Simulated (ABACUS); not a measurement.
# Single-point calculation, with input and output: HBr (part 1 of 2)

- system: HBr (2 atoms in the cell)
- method: Kohn-Sham DFT of a periodic cell, PBE, PseudoDojo NC SR 0.4.1 PBE standard, no spin polarisation (ABACUS 3.10.1)

The structure derives from an entry of the Crystallography Open Database. It belongs to a series of runs on one base structure; here: all atoms moved at random, sigma 0.1 A a component, cell strained at random, sigma 0.01.

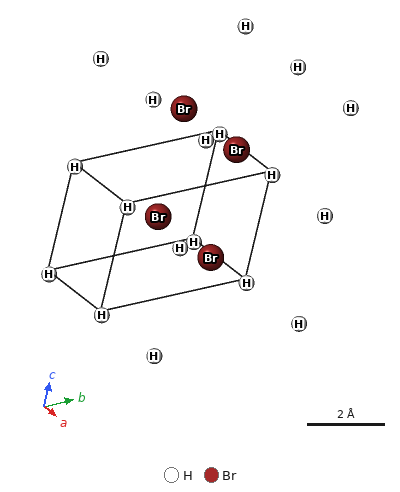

*The structure as given in the input (ball-and-stick view of the reduced cell, repeated 2 × 1 × 2, seen slightly off an axis).*

## Input
```
INPUT_PARAMETERS
suffix              HBr
calculation         scf
basis_type          pw
pseudo_dir          ./
symmetry            1
dft_functional      pbe
ecutwfc             73
pseudo_rcut         10
nspin               1
nbands              8
ks_solver           dav
smearing_method     fd
smearing_sigma      0.00367493
scf_thr             1e-08
scf_nmax            100
mixing_type         broyden
mixing_beta         0.7
cal_force           1
cal_stress          1
kpar                4
```

## File STRU
```
ATOMIC_SPECIES
H 1.0080 H.upf
Br 79.9040 Br.upf

LATTICE_CONSTANT
1.8897261246

LATTICE_VECTORS
-0.0661901100 2.8464596600 2.8236992700
2.8427450800 -0.0645903900 2.8220995500
2.8039469600 2.8060618100 -0.0257922700

ATOMIC_POSITIONS
Direct

H
0.0
1
0.0176347900 0.0055442200 0.9512896900 1 1 1

Br
0.0
1
0.4823652100 0.4944557800 0.5487103100 1 1 1
```

## File KPT
```
K_POINTS
0
Gamma
8 8 8 0 0 0
```

Command:
```bash
OMP_NUM_THREADS=1 mpirun -np 4 abacus > log
```

## Output
```
ABACUS v3.10.1

               Atomic-orbital Based Ab-initio Computation at UStc

 ------------------------------------------------------------------------------------

 READING GENERAL INFORMATION
                           global_out_dir = OUT.HBr/
                           global_in_card = INPUT
                               pseudo_dir = ./
                              orbital_dir =
                                    DSIZE = 4
                                    GSIZE = 1

 READING UNITCELL INFORMATION
                                    ntype = 2
                  lattice constant (Bohr) = 1.88973
              lattice constant (Angstrom) = 1

 READING ATOM TYPE 1
                               atom label = H
                      L=0, number of zeta = 1
                      L=1, number of zeta = 1
                      L=2, number of zeta = 1
             number of atom for this type = 1

 READING ATOM TYPE 2
                               atom label = Br
                      L=0, number of zeta = 1
                      L=1, number of zeta = 1
                      L=2, number of zeta = 1
             number of atom for this type = 1

                        TOTAL ATOM NUMBER = 2
DIRECT COORDINATES
    atom                   x                   y                   z     mag                  vx                  vy                  vz
taud_H1            0.0176347900        0.0055442200        0.9512896900  0.0000        0.0000000000        0.0000000000        0.0000000000
taud_Br1            0.4823652100        0.4944557800        0.5487103100  0.0000        0.0000000000        0.0000000000        0.0000000000

                          Volume (Bohr^3) = 312.398
                             Volume (A^3) = 46.2926

 Lattice vectors: (Cartesian coordinate: in unit of a_0)
           -0.0661901            +2.84646             +2.8237
             +2.84275          -0.0645904             +2.8221
             +2.80395            +2.80606          -0.0257923
 Reciprocal vectors: (Cartesian coordinate: in unit of 2 pi/a_0)
            -0.171028           +0.172518           +0.176227
            +0.172746           -0.170995           +0.176422
            +0.177466           +0.177433           -0.174703
 The esolver type has been set to : ksdft_pw

                PAO radial cut off (Bohr) = 10

 Read in pseudopotential file is H.upf
                     pseudopotential type = NC
          exchange-correlation functional = PBE
                 nonlocal core correction = 0
                        valence electrons = 1
                                     lmax = 1
                           number of zeta = 1
                     number of projectors = 3
                           L of projector = 0
                           L of projector = 0
                           L of projector = 1
                PAO radial cut off (Bohr) = 10

 Read in pseudopotential file is Br.upf
                     pseudopotential type = NC
          exchange-correlation functional = PBE
                 nonlocal core correction = 1
                        valence electrons = 7
                                     lmax = 2
                           number of zeta = 2
                     number of projectors = 6
                           L of projector = 0
                           L of projector = 0
                           L of projector = 1
                           L of projector = 1
                           L of projector = 2
                           L of projector = 2
     initial pseudo atomic orbital number = 5

 SETUP THE ELECTRONS NUMBER
             electron number of element H = 1
       total electron number of element H = 1
            electron number of element Br = 7
      total electron number of element Br = 7
            AUTOSET number of electrons:  = 8
                           occupied bands = 4
                                   NBANDS = 8
                                   NLOCAL = 18

 SETUP THE PLANE WAVE BASIS
 energy cutoff for charge/potential (unit:Ry) = 292
            fft grid for charge/potential = [ 45, 45, 45 ]
                        fft grid division = [ 1, 1, 1 ]
        big fft grid for charge/potential = [ 45, 45, 45 ]
                                     nbxx = 91125
                                     nrxx = 91125

 SETUP PLANE WAVES FOR CHARGE/POTENTIAL
                    number of plane waves = 26317
                         number of sticks = 1175

 PARALLEL PW FOR CHARGE/POTENTIAL
     PROC   COLUMNS(POT)             PW
        1           1175          26317
 --------------- sum -------------------
        1           1175          26317
                            number of |g| = 13159
                                  max |g| = 26.4122
                                  min |g| = 0

----------- Double Check Mixing Parameters Begin ------------
mixing_type: broyden
mixing_beta: 0.7
mixing_gg0: 1
mixing_gg0_min: 0.1
mixing_ndim: 8
----------- Double Check Mixing Parameters End ------------

 LATTICE VECTORS: (CARTESIAN COORDINATE: IN UNIT OF A0)
           -0.0661901            +2.84646             +2.8237
             +2.84275          -0.0645904             +2.8221
             +2.80395            +2.80606          -0.0257923
                       right hand lattice = 1
                                   NORM_A = 4.00999
                                   NORM_B = 4.0062
                                   NORM_C = 3.96696
                           ALPHA (DEGREE) = 60.9502
                           BETA  (DEGREE) = 60.9307
                           GAMMA (DEGREE) = 61.7785

 The lattice vectors have been changed (STRU_SIMPLE.cif)

(for optimal symmetric configuration:)
                             BRAVAIS TYPE = 14
                     BRAVAIS LATTICE NAME = 14. Triclinic cell
                                    ibrav = 14
                                    IBRAV = 14
                                  BRAVAIS = TRICLINIC CELL
                       LATTICE CONSTANT A = 4.00999
                                B/A RATIO = 1.02628
                                C/A RATIO = 0.98927
                               COS(ALPHA) = 0.000737814
                                COS(BETA) = 0.485868
                               COS(GAMMA) = 0.514058
Original cell was already a primitive cell.
                        ROTATION MATRICES = 2
              PURE POINT GROUP OPERATIONS = 1
                   SPACE GROUP OPERATIONS = 1
                              POINT GROUP = C_1
               POINT GROUP IN SPACE GROUP = C_1

 SETUP K-POINTS
                                    nspin = 1
                   Input type of k points = Monkhorst-Pack(Gamma)
                                   nkstot = 512
                       right hand lattice = 1
(for reciprocal lattice: )
                             BRAVAIS TYPE = 14
                     BRAVAIS LATTICE NAME = 14. Triclinic cell
                                    ibrav = 14
                       right hand lattice = 1
(for k-lattice: )
                             BRAVAIS TYPE = 14
                     BRAVAIS LATTICE NAME = 14. Triclinic cell
                                    ibrav = 14
                       right hand lattice = 1
                        ROTATION MATRICES = 2
                               nkstot_ibz = 260
K-POINTS REDUCTION ACCORDING TO SYMMETRY
     IBZ    DIRECT_X    DIRECT_Y    DIRECT_Z  WEIGHT  ibz2bz
       1  0.00000000  0.00000000  0.00000000  0.0020       0
       2  0.12500000  0.00000000  0.00000000  0.0039       1
       3  0.25000000  0.00000000  0.00000000  0.0039       2
       4  0.37500000  0.00000000  0.00000000  0.0039       3
       5  0.50000000  0.00000000  0.00000000  0.0020       4
       6  0.00000000  0.12500000  0.00000000  0.0039       8
       7  0.12500000  0.12500000  0.00000000  0.0039       9
       8  0.25000000  0.12500000  0.00000000  0.0039      10
       9  0.37500000  0.12500000  0.00000000  0.0039      11
      10  0.50000000  0.12500000  0.00000000  0.0039      12
      11  0.37500000 -0.12500000  0.00000000  0.0039      13
      12  0.25000000 -0.12500000  0.00000000  0.0039      14
      13 -0.12500000  0.12500000  0.00000000  0.0039      15
      14  0.00000000  0.25000000  0.00000000  0.0039      16
      15  0.12500000  0.25000000  0.00000000  0.0039      17
      16  0.25000000  0.25000000  0.00000000  0.0039      18
      17  0.37500000  0.25000000  0.00000000  0.0039      19
      18  0.50000000  0.25000000  0.00000000  0.0039      20
      19  0.37500000 -0.25000000  0.00000000  0.0039      21
      20 -0.25000000  0.25000000  0.00000000  0.0039      22
      21 -0.12500000  0.25000000  0.00000000  0.0039      23
      22  0.00000000  0.37500000  0.00000000  0.0039      24
      23  0.12500000  0.37500000  0.00000000  0.0039      25
      24  0.25000000  0.37500000  0.00000000  0.0039      26
      25  0.37500000  0.37500000  0.00000000  0.0039      27
      26  0.50000000  0.37500000  0.00000000  0.0039      28
      27 -0.37500000  0.37500000  0.00000000  0.0039      29
      28 -0.25000000  0.37500000  0.00000000  0.0039      30
      29 -0.12500000  0.37500000  0.00000000  0.0039      31
      30  0.00000000  0.50000000  0.00000000  0.0020      32
[... 230 further k points ...]

                               nkstot now = 260
[... K-POINTS DIRECT COORDINATES: 260 rows ...]

           k-point number in this process = 65
       minimum distributed K point number = 65
[... stars of the k points ...]

[... K-POINTS CARTESIAN COORDINATES: 65 rows ...]

[... K-POINTS DIRECT COORDINATES: 65 rows ...]

 SETUP PLANE WAVES FOR WAVE FUNCTIONS
     energy cutoff for wavefunc (unit:Ry) = 73
              fft grid for wave functions = [ 45, 45, 45 ]
                    number of plane waves = 4031
                         number of sticks = 333

 PARALLEL PW FOR WAVE FUNCTIONS
     PROC   COLUMNS(POT)             PW
        1            333           4031
 --------------- sum -------------------
        1            333           4031

 SETUP NONLOCAL PSEUDOPOTENTIALS IN PLANE WAVE BASIS
 H non-local projectors:
 projector 1 L=0
 projector 2 L=0
 projector 3 L=1
 Br non-local projectors:
 projector 1 L=0
 projector 2 L=0
 projector 3 L=1
 projector 4 L=1
 projector 5 L=2
 projector 6 L=2
      TOTAL NUMBER OF NONLOCAL PROJECTORS = 23

 Init Non-Local PseudoPotential table :
 Init Non-Local-Pseudopotential done.

                                     npwx = 3308

 Make real space PAO into reciprocal space.
       max mesh points in Pseudopotential = 1001
     dq(describe PAO in reciprocal space) = 0.01
                                    max q = 1030

 number of pseudo atomic orbitals for H is 1
WARNING: norm of atomic wavefunction # 1 of atomic type H is 0.999995, renormalized

 number of pseudo atomic orbitals for Br is 2
WARNING: norm of atomic wavefunction # 2 of atomic type Br is 0.999998, renormalized

 -------------------------------------------
 SELF-CONSISTENT
 -------------------------------------------
                                 init_chg = atomic

 PW ALGORITHM --------------- ION=   1  ELEC=   1--------------------------------
 Notice: Threshold on eigenvalues was too large.
 hsover_error=0.08 > DRHO=0.0591439
 Origin diag ethr = 0.01
 New diag ethr = 0.000739298

 Density error is 0.0585065245941
                          Error Threshold = 0.000739298306954
```

Cost: the PBE single point behind this (2 atoms in its input) took 30 s (wall time) on 4 MPI ranks of Intel Xeon at 2.6 GHz (Ice Lake). The host was shared with other jobs, which can slow a run.
